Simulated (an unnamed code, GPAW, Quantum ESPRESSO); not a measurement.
# The valence band of ZrO2 as photoemission sees it, part 3 of 9

Wanted: projected DOS of ZrO2, weighted into photoemission and X-ray emission spectra, at several levels of theory.

What experiments report for this system:
- Band energy, valence band maximum below the Fermi level, linear extrapolation of XPS valence band edge: 1.53 eV (XPS valence band; pure t-ZrO2 powder with surface defects; linear extrapolation of XPS edge; defective, non-stoichiometric surface; Fermi level position depends on defects and charge compensation). “Insights Into the Sunlight-Driven Water Oxidation by Ce and Er-Doped ZrO2”, 2018, pmc:6113700.

unnamed code, Quantum ESPRESSO 7.5 and GPAW 26.7.0; DFT, PBE, plane-wave PAW, default files, scalar-relativistic (the session's first sound run).

So far, gap on the path (eV): step 2 (self-consistent run, DOS and bands, PBE) 4.01; step 3 (with spin–orbit coupling, PBE spin-orbit) 4.01; step 4 (with PBEsol) 3.95.

## 5. A coarser DOS mesh

This step: DFT, PBE, plane-wave PAW, default files, scalar-relativistic (unnamed code).

A coarser mesh is cheaper; this run shows what it does to the DOS. The DOS is also smeared by Gaussians here, in place of tetrahedra.

File input.yaml:

```yaml
crystal:
  lattice:
    - [3.5961, 0.0, 0.0]
    - [0.0, 3.5961, 0.0]
    - [0.0, 0.0, 5.177]
  atoms:
    - { symbol: Zr, position: [0.5, 0.5, 0.5] }
    - { symbol: Zr, position: [0.0, 0.0, 0.0] }
    - { symbol: O, position: [0.5, 0.0, 0.797] }
    - { symbol: O, position: [0.5, 0.0, 0.297] }
    - { symbol: O, position: [0.0, 0.5, 0.703] }
    - { symbol: O, position: [0.0, 0.5, 0.203] }
kpoints:
  mp_grid: { grid: [8, 8, 6] }
scf:
  occupations: { method: fermi_dirac, width: 0.02 }
  n_extra_bands: 16
hamiltonian:
  xc: pbe
  pseudopotentials: { kind: paw }
output:
  forces: true
  stress: true
  dos:
    projected: true
    de: 0.05
    e_range: [-36, 12]
    nscf_kmesh: { grid: [6, 6, 4] }
    method: { smearing: { sigma: 0.1, scheme: gaussian } }
```

Run with:

```sh
dft run input.yaml --threads 4 --pin off --max-ram 12288MiB --backend cpu --events-out ev --progress --plain --runs-dir out
```

Numbers of over 12 decimals in the logs are rounded to 6 here.

Output:

```text
[...]
Crystal: 6 atoms, lattice volume = 66.949 Å³
Basis set: ecut = 420 eV, 1297 PW (Γ), exchange–correlation on 50×50×72 points (8 copies of the dense FFT grid, shifted against one another)
Bands: 40, of which v1, the nominal top of the filled ones, is band 24 counted from 1 (23 counted from 0)
Symmetry: 16 space group operations
[...]
k-points: 60 of 384
[...]
SCF iter   1: F=—  HF=-10647.804228 eV  |F-HF|=—  |Δ(HF+E_count)|=         —  Δρ=3.23e-3  dr2=1.55e-3  ethr=1.77e-3  ⟨swp⟩=6.0  Hψ=10095  notcnv=0  defer=86
[...]
SCF iter   6: F=-10647.804180 eV  HF=-10647.804180 eV  |F-HF|=9.45e-9  |Δ(HF+E_count)|=   1.28e-7  Δρ=5.43e-6  dr2=1.21e-8  ethr=2.08e-10  ⟨swp⟩=9.0  Hψ=10327  notcnv=0
SCF 1 converged in 6 iterations: F = -10647.804180 eV  dr2 = 1.21e-8
[...]
SCF converged after 6 iterations
Free energy (F): -10647.804180 eV
[...]
Internal energy: -10647.804180 eV  (E = F + TS)
E sigma→0 (E₀):  -10647.804180 eV
Fermi energy:    13.352070 eV
[...]
--- Forces (eV/Å), atoms counted from 1 ---
  atom   1  Zr     0.00000000     0.00000000     0.00000000
  atom   2  Zr     0.00000000     0.00000000    -0.00000000
  atom   3  O      0.00000000     0.00000000     0.04083317
  atom   4  O      0.00000000     0.00000000     0.04083317
  atom   5  O      0.00000000     0.00000000    -0.04083317
  atom   6  O      0.00000000     0.00000000    -0.04083317
  max |Σ_I F_I| component: 8.33e-17 eV/Å
--- Stress (GPa, compression-positive) ---
        4.962225       0.000000       0.000000
        0.000000       4.962225       0.000000
        0.000000       0.000000       5.902254
  P = ⅓ Tr σ = 5.2756 GPa (52.756 kbar)
--- Band table (eV; the first three rows and the last of 60) ---
  k-point 0: bands = [... 20 lower, 10.7765, 11.2026, 11.2026, 11.2038, 15.3341, 15.8582, 16.4435, 16.5867, ... 12 higher]
  k-point 1: bands = [... 20 lower, 10.3315, 10.7946, 11.2245, 11.2245, 15.4051, 15.9661, 16.4772, 16.4860, ... 12 higher]
  k-point 2: bands = [... 20 lower, 10.6722, 10.6722, 11.2683, 11.2683, 15.6066, 16.2263, 16.2285, 16.5412, ... 12 higher]
  k-point 59: bands = [... 20 lower, 9.9349, 9.9349, 11.2838, 11.2838, 16.4900, 16.4900, 16.8983, 16.8983, ... 12 higher]
```

Elapsed: 2.3 s, on 4 threads of Intel Xeon Platinum 8488C (Sapphire Rapids), shared host; peak memory 0.57 GiB.

This step gave:

```yaml
free_energy: -10647.8042 eV
fermi_energy: 13.35 eV
pressure: 5.276 GPa
gap_on_the_k_mesh: 4.020 eV
share_of_occupied_states_in_no_projected_shell: 0.0042 of the occupied states in the window
```

The DOS has structure finer than the step of the table below, so its rows give means over 2.5 eV, whole bins alone (the curve runs from -27.8 to 14.0 eV). Peaks (eV: height): total -25.39: 26.5, -15.69: 11.5, -4.09: 8.86, 5.11: 11.1; O 2p -4.09: 6.10, -1.39: 6.12, -0.99: 6.76, -0.49: 7.05; Zr 4d 5.11: 9.42, 6.61: 5.82, 7.21: 4.30, 8.21: 4.68; Zr 5s 9.91: 0.656, 10.21: 0.624, 11.01: 0.684, 11.51: 0.635; Zr 5p -15.69: 0.684, -4.09: 0.126.

DOS against E, zero at the valence-band maximum; means over each step; values in states/eV/cell:

| E (eV) | total | O 2p | Zr 4d | Zr 5s | Zr 5p | O 2s | Zr 4p |
| --- | --- | --- | --- | --- | --- | --- | --- |
| -25.0 | 4.80 | 0.106 | 0.0218 | 0.0213 | 0 | 0.114 | 4.54 |
| -22.5 | 0 | 0 | 0 | 0 | 0 | 0 | 0 |
| -20.0 | 0 | 0 | 0 | 0 | 0 | 0 | 0 |
| -17.5 | 0.894 | 0.00454 | 0.0776 | 0.130 | 0.0339 | 0.646 | 0 |
| -15.0 | 2.31 | 0.00564 | 0.233 | 0.0388 | 0.118 | 1.91 | 0 |
| -12.5 | 0 | 0 | 0 | 0 | 0 | 0 | 0 |
| -10.0 | 0 | 0 | 0 | 0 | 0 | 0 | 0 |
| -7.5 | 0 | 0 | 0 | 0 | 0 | 0 | 0 |
| -5.0 | 2.03 | 1.39 | 0.561 | 0.0436 | 0.0220 | 0.00633 | 0 |
| -2.5 | 4.48 | 3.62 | 0.634 | 0.0913 | 0.0511 | 0.0511 | 0 |
| 0.0 | 3.09 | 2.77 | 0.225 | 0.0178 | 0.0221 | 0.0205 | 0 |
| 2.5 | 0 | 0 | 1.3e-5 | 0 | 0 | 0 | 0 |
| 5.0 | 3.21 | 0.377 | 2.74 | 0.0229 | 0.00162 | 0.0241 | 0 |
| 7.5 | 3.96 | 0.676 | 2.65 | 0.109 | 0.00817 | 0.301 | 0 |
| 10.0 | 1.77 | 0.380 | 0.688 | 0.296 | 0.00203 | 0.0441 | 0 |
| 12.5 | 0.726 | 0.0231 | 0.0206 | 0.124 | 3.8e-4 | 0.00828 | 0 |

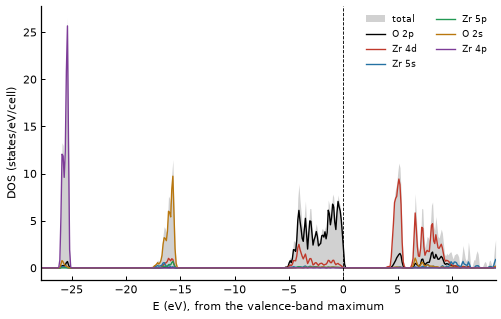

DOS against E.

Maxima picked by a test of local sharpness, so broad peaks and shoulders can be missing; peaks within 0.45 eV of a curve's cut are left out. Valence peaks, by row:

| photon energy (eV) | binding energy (eV) | height (% of the maximum within 13 eV) | main shell | its share (%) |
| --- | --- | --- | --- | --- |
| 21.2 | 4.064 | 100 | O 2p | 55.66 |
| 21.2 | 3.564 | 75.36 | O 2p | 62.61 |
| 21.2 | 3.064 | 68.7 | O 2p | 71.36 |
| 21.2 | 2.564 | 52.02 | O 2p | 77.25 |
| 21.2 | 0.9635 | 84.74 | O 2p | 81.42 |
| 21.2 | 0.4635 | 80.57 | O 2p | 88.22 |
| 60 | 25.46 | 69.29 | Zr 4p | 88.09 |
| 60 | 15.76 | 53.78 | O 2s | 97.01 |
| 60 | 4.064 | 80.69 | O 2p | 96.13 |
| 60 | 3.514 | 68.44 | O 2p | 96.79 |
| 60 | 3.064 | 70.14 | O 2p | 97.43 |
| 60 | 2.514 | 57.38 | O 2p | 97.73 |
| 60 | 0.9635 | 97.67 | O 2p | 98.46 |
| 60 | 0.4635 | 100 | O 2p | 99.06 |
| 900 | 25.46 | 1645 | Zr 4p | 99.04 |
| 900 | 15.76 | 415.6 | O 2s | 92.5 |
| 900 | 4.064 | 100 | Zr 4d | 70.66 |
| 900 | 3.064 | 59.76 | Zr 4d | 52.38 |
| 900 | 0.9635 | 62.49 | O 2p | 53.56 |
| 1487 | 25.46 | 2808 | Zr 4p | 99.35 |
| 1487 | 15.76 | 510.7 | O 2s | 93.06 |
| 1487 | 4.064 | 100 | Zr 4d | 75.97 |
| 1487 | 3.064 | 58.3 | Zr 4d | 57.74 |
| 1487 | 1.914 | 38.99 | Zr 4d | 45.09 |
| 1487 | 1.014 | 57.64 | Zr 4d | 46.89 |
| 5950 | 25.46 | 10619 | Zr 4p | 99.64 |
| 5950 | 15.76 | 1101 | O 2s | 95.1 |
| 5950 | 4.064 | 100 | Zr 4d | 71.42 |
| 5950 | 3.564 | 79.36 | Zr 4d | 57.16 |
| 5950 | 3.064 | 68.5 | Zr 4d | 46.2 |
| 5950 | 1.914 | 45.7 | Zr 4d | 36.16 |
| 5950 | 1.014 | 56.7 | Zr 4d | 44.81 |

Spectra as before, but with a recipe of its own (widths, and in some runs the light), which changes peak heights and what is resolved: Gaussian 0.3 eV, Lorentzian 0.1 eV plus 0 times the binding energy, unpolarised light, analyser at 60°, Fermi edge at 300 K; some photon energies differ too.

[end of part 3 of 9]

[Logs are printed without paths, hosts, clocks, repeated set-up lines and the standing remarks that a program may print on its own settings, such as how far it seeks lower states.]

[Hosts, paths, dates, database ids (printed as entryN), source tags and the programs' standing remarks are cut or masked in the printed files.]

[Maps of the electrostatic potential energy from the unnamed code leave out the sawtooth potential of an applied field or a dipole correction, so their vacuum need not be flat; work functions include it.]

[Peak lists hold at most the 14 tallest peaks of each spectrum; further lines can be left out.]
